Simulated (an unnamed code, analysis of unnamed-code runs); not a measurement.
# V_O (site 2) in monolayer VBiO4: energy, spin and levels, part 3 of 3

Question: what does V_O (site 2) cost in monolayer VBiO4, which spin state does it take, and where do its states lie against the vacuum level? Model: a cell of 48 host atoms with 1 O taken out, with vacuum above and below.

unnamed code; plane-wave PAW DFT, PBE; supercells relaxed in a periodic cell with vacuum, the primitive cell and the final single points with the Coulomb interaction cut along the normal.

So far. Step 4 (Band edges against the vacuum level): The band edges were searched for over the zone, on the density of this mesh. The valence top lies 7.42 eV and the conduction bottom 4.82 eV below the vacuum level: a gap of 2.60 eV. Step 5 (Relaxing the neutral defect): With the common shift of the atoms taken out, the largest displacement is 0.69 Å, and the sheet with its defect is 0.19 Å thicker than the perfect one.

## Step 6: Energies and states on the vacuum scale

Level of this step: plane-wave PAW DFT, PBE, Coulomb cut-off along the normal; single point of a defect in a monolayer on the structure relaxed with PBE (unnamed code).

Single points with the cut-off give energies without the images along the normal, and levels against the vacuum; the images in the plane remain.

The cell differs from the one that the last finished run ended in (c 19.000 → 36.000 Å).

Contents of q0_M2.point.pbe/input.yaml:

```yaml
crystal:
  lattice:
    - [9.88788373, 0.13037701, 0.0]
    - [0.06488281, 10.77862394, 0.0]
    - [0.0, 0.0, 36.0]
  atoms:
    - { symbol: V, position: [-0.00501091, 0.00821715, 0.4620903] }
    - { symbol: V, position: [0.49727347, 0.2498135, 0.54029785] }
[... 2 atom lines left out ...]
    - { symbol: O, position: [0.36896144, 0.41950243, 0.48741817] }
[... 18 atom lines left out ...]
    - { symbol: O, position: [0.41274364, 0.61111321, 0.43070424] }
[... 3 atom lines left out ...]
    - { symbol: Bi, position: [0.75315419, 0.24235806, 0.46609993] }
[... 4 atom lines left out ...]
    - { symbol: O, position: [0.63207408, 0.32913696, 0.51667024] }
[... 2 atom lines left out ...]
    - { symbol: V, position: [0.47115392, 0.55085076, 0.46927061] }
[... 4 atom lines left out ...]
    - { symbol: O, position: [0.64866784, 0.5681214, 0.48066715] }
[... 5 atom lines left out ...]
    - { symbol: O, position: [0.92500524, 0.6086008, 0.43471227] }
  periodic: [true, true, false]
basis:
  ecutwfc: 420
  xc_grid: 2
hamiltonian:
  xc: pbe
kpoints:
  mp_grid: { grid: [1, 1, 1] }
magnetization:
  spin_polarized: true
  initial_magnetization: 2
  spin_locking: { lock_magnetization: hard }
scf:
  occupations: { method: fermi_dirac, width: 0.01 }
  max_iter: 100
output:
  forces: true
  eigenvalues: true
  eigenstates: { localisation: true }
  populations: true
  band_densities: [{ bands: [v1, v1] }, { bands: [c1, c1] }]
  dos: { e_range: [-4, 4], de: 0.05, method: smearing }
  write_density: true
  write_potential: true
  volumetric_format: npy
checkpoint:
  write: "../q0_M2.point.pbe.run"
  compress: false
  write_wavefunctions: false
  write_every: 100000
```

The run is started by

```console
$ dft run input.yaml --threads 4 --pin off --max-ram 9420MiB --backend cpu --events-out ev --progress --plain --runs-dir out
```

Numbers of over 12 decimals in the logs are rounded to 6 here.

The program printed:

```text
[...]
Crystal: 47 atoms, lattice volume = 3836.496 Å³
Basis set: ecut = 420 eV, 74925 PW (Γ), exchange–correlation on 144×150×486 points (8 copies of the dense FFT grid, shifted against one another)
Bands: 253, of which v1, the nominal top of the filled ones, is band 205 counted from 1 (204 counted from 0)
Symmetry: 1 space group operations
[...]
k-points: 1
[...]
Starting moments: Σ|m| = 2 μB on 47 of 47 sites
[...]
SCF iter   1: F=—  HF=-139965.115091 eV  |F-HF|=—  |Δ(HF+E_count)|=         —  Δρ=2.98e-2 (↑2.76e-2 ↓2.98e-2)  dr2=1.36e2  dr2_m=4.58e-1  M=2.000 μB ∫|m|=2.069 μB  β_m=0.30  ethr=3.10e-3  ⟨swp⟩=9.0  Hψ=2190  notcnv=0  defer=50
[...]
SCF iter  16: F=-140072.926588 eV  HF=-140072.926588 eV  |F-HF|=8.03e-9  |Δ(HF+E_count)|=   1.46e-8  Δρ=3.28e-7 (↑3.28e-7 ↓1.96e-7)  dr2=9.00e-9  dr2_m=6.26e-10  M=2.000 μB ∫|m|=2.459 μB  ethr=3.78e-12  ⟨swp⟩=25.0  Hψ=5457  notcnv=0
SCF 1 converged in 16 iterations: F = -140072.926588 eV  dr2 = 9.00e-9
[...]
SCF converged after 16 iterations
[...]
Magnetization: 2.0000 μB (206.0000 up, 204.0000 down)
Absolute magnetization: 2.4660 μB (∫|ρ↑−ρ↓|, with the PAW one-centre terms)
[...]
Per-site moments (μB) at R_I (Å): [(0.276272, 0.704255), (0.016907, 0.683689), (0.00233605, 0.939189), [... 44 left out ...]
Free energy (F): -140072.926588 eV
[...]
Internal energy: -140072.925722 eV  (E = F + TS)
E sigma→0 (E₀):  -140072.926155 eV
Entropy (-TS):   -0.000866 eV (-0.018 meV/atom)
Fermi energy:    -4.734813 (↑ -4.734730, ↓ -5.982612) eV
[...]
--- Forces (eV/Å), atoms counted from 1 ---
  atom   1  V     -0.00032728    -0.00408271     0.01511546
  atom   2  V      0.01488351    -0.00425270     0.00691208
  [... 1 atom left out ...]
  atom   4  Bi    -0.00630612     0.00277930     0.00611442
  atom   5  O      0.00335208     0.00369705    -0.00117463
  [... 6 atoms left out ...]
  atom  12  O     -0.00509783     0.00870895    -0.00893022
  [... 11 atoms left out ...]
  atom  24  O     -0.00924566     0.00716081    -0.01564463
  [... 3 atoms left out ...]
  atom  28  Bi     0.00349335     0.00452589     0.01284000
  atom  29  O      0.00779990    -0.00022066    -0.00683663
  atom  30  O      0.00448034     0.00386458     0.00124741
  [... 2 atoms left out ...]
  atom  33  O      0.00035645    -0.00886595    -0.00156072
  [... 2 atoms left out ...]
  atom  36  V      0.00867214    -0.00941585     0.01465042
  [... 4 atoms left out ...]
  atom  41  O     -0.00302707     0.00131724    -0.00648344
  [... 6 atoms left out ...]
  max |Σ_I F_I| component: 1.82e-5 eV/Å
--- Band table (eV) ---
[...]
° read free of the cell's end (the report's vacuum.weakly_bound_levels)
--- Löwdin populations: 47 sites ---
  site symbol       q [e]    m [muB]
     0      V     11.6670     0.3899
     1      V     11.6600     0.0244
  [... 1 atom left out ...]
     3     Bi     13.5100     0.0861
     4      O      6.7823     0.0050
  [... 6 atoms left out ...]
    11      O      6.6139    -0.0085
  [... 11 atoms left out ...]
    23      O      6.5563    -0.0665
  [... 3 atoms left out ...]
    27     Bi     13.5477     0.0822
    28      O      6.7574    -0.0049
    29      O      6.7603    -0.0020
  [... 2 atoms left out ...]
    32      O      6.7566     0.0002
  [... 2 atoms left out ...]
    35      V     11.7451     0.9501
  [... 4 atoms left out ...]
    40      O      6.7678     0.0037
  [... 6 atoms left out ...]
  spilling = 0.004137 (of n_electrons = 410.000000)
--- Band densities, each state counted as filled ---
  window                                       electrons  max residual (eV)  cut levels
  bands: [v1, v1]                    1.000000 + 1.000000             1.3e-4           0
  bands: [c1, c1]                    1.000000 + 1.000000             8.6e-5           0
```

It took 2.1 min on 4 threads of Arm Neoverse V2, shared host; peak memory 5.4 GiB; 8.1 min of CPU time.

With the cut-off the largest force on the relaxed structure is 0.020 eV/Å, so the structure stays at rest.

States next to the filling edge at the first k-point, on the run's own zero (eigenstates.tsv). The participation number counts the atoms that a state is spread over, of 47; bands count from 0.

```
spin  band  energy (eV)  occupation  participation  largest share on  share
down   198       -7.727        1.00           25.2               O29   0.07
down   199       -7.626        1.00           30.7               O46   0.07
down   200       -7.587        1.00           22.3               O20   0.11
down   201       -7.509        1.00           18.2                O8   0.11
down   202       -7.463        1.00           13.6               O32   0.15
down   203       -7.321        1.00           19.8               O12   0.11
down   204       -4.645        0.00           12.4               V14   0.19
down   205       -4.523        0.00           17.3               V13   0.12
down   206       -4.417        0.00            9.5               V37   0.23
down   207       -4.203        0.00           11.3               V26   0.19
down   208       -4.128        0.00           16.8               V36   0.14
  up   200       -7.593        1.00           21.6               O20   0.11
  up   201       -7.511        1.00           17.4                O8   0.12
  up   202       -7.463        1.00           13.1               O32   0.16
  up   203       -7.324        1.00           18.4               O12   0.12
  up   204       -5.134        1.00            2.2               V36   0.67
  up   205       -4.784        0.99            9.8                V1   0.28
  up   206       -4.686        0.01           10.3               V14   0.23
  up   207       -4.508        0.00           11.6                V1   0.23
  up   208       -4.463        0.00           13.9               V37   0.16
  up   209       -4.322        0.00            6.9               V36   0.35
  up   210       -4.177        0.00           10.5               V26   0.23
```

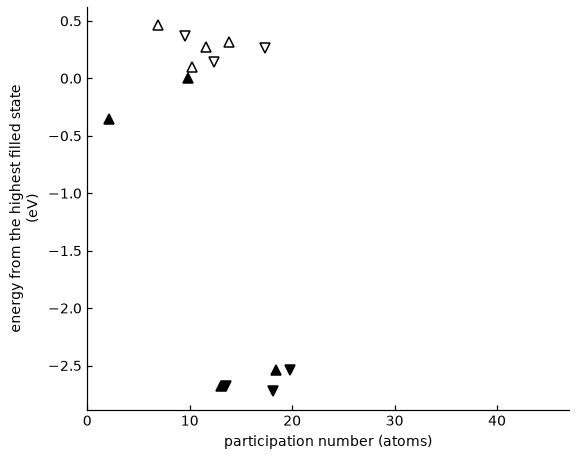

States next to the filling edge at the first k-point: energy against spread. Filled marks are occupied, open marks empty; triangles up and down are the spins.

Under PBE at the zone centre alone, the highest filled state is spin up, spread over 10 of 47 atoms, and the lowest empty one, 0.10 eV above it, is spin up, spread over 10 of 47 atoms.

Löwdin populations of the atoms near the centre, and their excess over far atoms of the same element, which can also hold differences between inequivalent host sites (the log counts sites from 0):

```
atom  distance from the centre (Å)  electrons  excess
 V36                          2.34     11.745   0.079
Bi28                          2.62     13.548   0.081
 O41                          2.63      6.768   0.111
  O5                          2.81      6.782   0.125
 O24                          2.84      6.556  -0.101
 O33                          3.08      6.757   0.099
 O12                          3.31      6.614  -0.043
 O29                          3.57      6.757   0.100
```

The largest moments in the atoms' spheres: V36 0.60, V1 0.28, V13 0.08, V25 0.08, O24 -0.05, V14 0.04 μB.

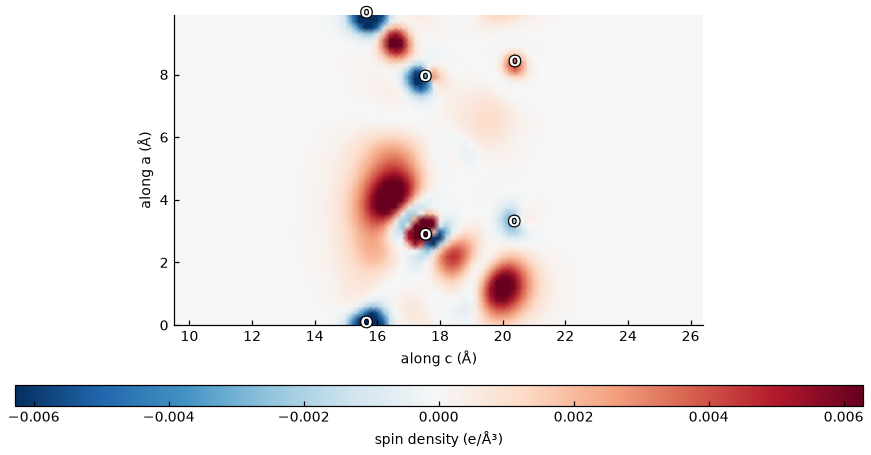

Spin density in the ca plane at fractional y = 0.392, through the centre, with atoms of O within 0.45 Å of it. The far vacuum is left out of the map.

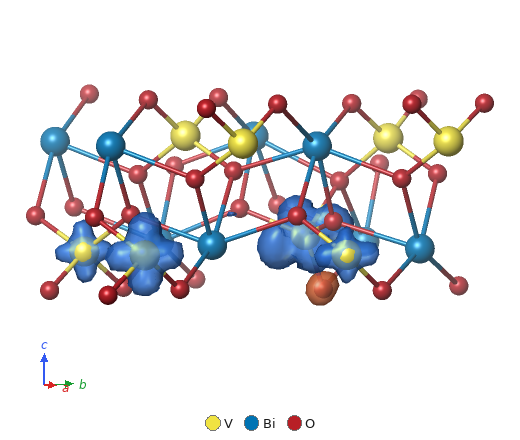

Surfaces of spin density = ±0.053 e/Å³, which hold about 50 % of the integral of its size. The two colours are the two signs.

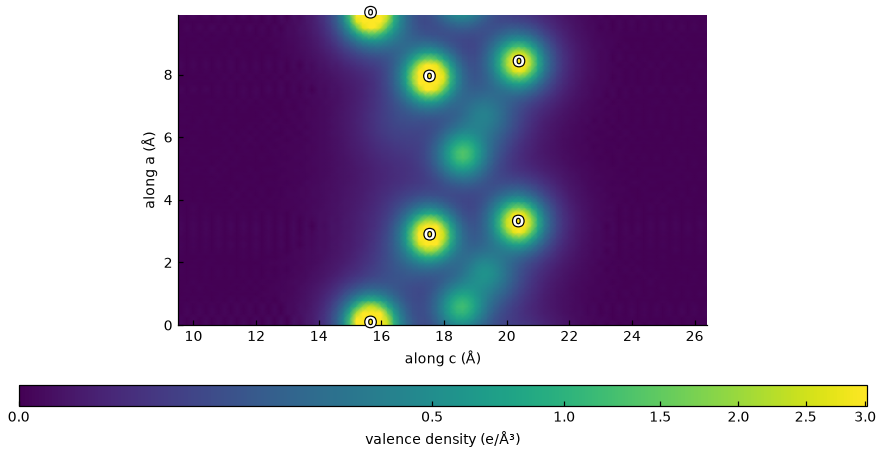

Valence density in the ca plane at fractional y = 0.392, through the centre, with atoms of O within 0.45 Å of it. It is the smooth field of the valence electrons, not physical close to the nuclei. The colour scale is stretched toward low values. The far vacuum is left out of the map.

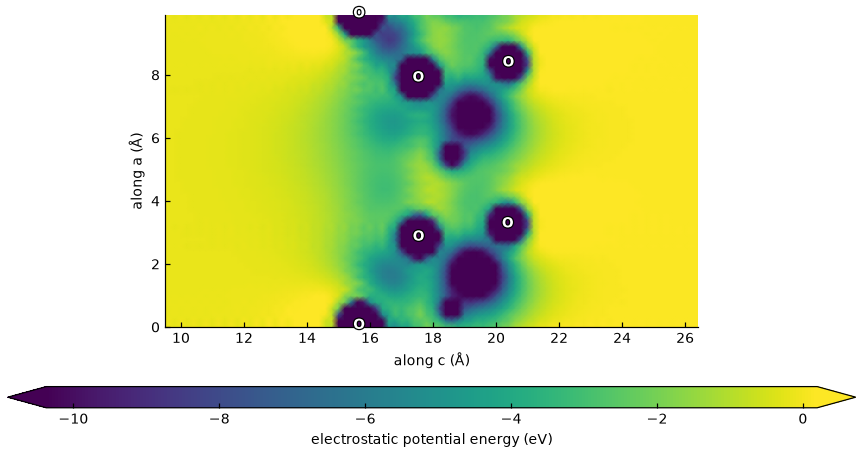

Electrostatic potential energy in the ca plane at fractional y = 0.392, through the centre, with atoms of O within 0.45 Å of it. With pseudopotentials it is smooth inside the atoms' cores, unlike the true potential. The far vacuum is left out of the map.

Formation energy from total energies, with O (O2 molecule) as references:

```
total moment (μB)  formation energy (eV)
                0                   4.19
                2                   3.96
```

Levels in the gap that spread over about a quarter of the atoms at most (wider ones, and those within about 0.1 eV of an edge, are left out):

```
spin  occupation  above the perfect sheet's valence top (eV)  atoms it spreads over
  up        1.00                                        2.28                    2.2
```

## Step 7: What came out

| Item | Value |
| --- | --- |
| valence top of the perfect sheet below vacuum | 7.42 eV |
| gap of the perfect sheet (PBE) | 2.60 eV |
| largest displacement, common shift taken out | 0.69 Å |
| atoms nearest to the centre | V 2.34, Bi 2.62, O 2.63, O 2.81, O 2.84, O 3.08 Å |
| formation energy, elements as references (PBE) | 3.96 eV |
| moment of the lowest state among those obtained | 2 μB |
| levels over 0.1 eV inside the gap, on about a quarter of the atoms or fewer | 1 |

What this shows: Under PBE the neutral defect costs 3.96 eV against the perfect sheet and the elements' reference phases, lowest with the moment held at 2 μB; the state with 0 μB lies 0.23 eV higher. The two ended in unlike structures (atoms up to 1.5 Å apart), and neither moment was tried on the other's structure, so this difference is not that of the spin alone. 1 localised Kohn–Sham level lies inside the gap, counting those on about a quarter of the atoms or fewer and clear of the band edges; the highest filled one is 2.28 eV above the valence top. Limits: the images lie 9.9 Å apart in the plane; semilocal functionals make the gap too small and spread bound carriers; Kohn–Sham levels are not transition levels, and excitons, strong in sheets, are left out; spin–orbit coupling, which matters for the heavy atoms here, is left out; the binding of the gas molecule that sets a chemical potential is uncorrected; a free-standing sheet, no substrate.

[Logs are printed without paths, hosts, clocks, repeated set-up lines and the standing remarks that a program may print on its own settings, such as how far it seeks lower states.]

[Hosts, paths, dates, database ids (printed as entryN), source tags and the programs' standing remarks are cut or masked in the printed files.]

[Maps of the electrostatic potential energy from the unnamed code leave out the sawtooth potential of an applied field or a dipole correction, so their vacuum need not be flat.]
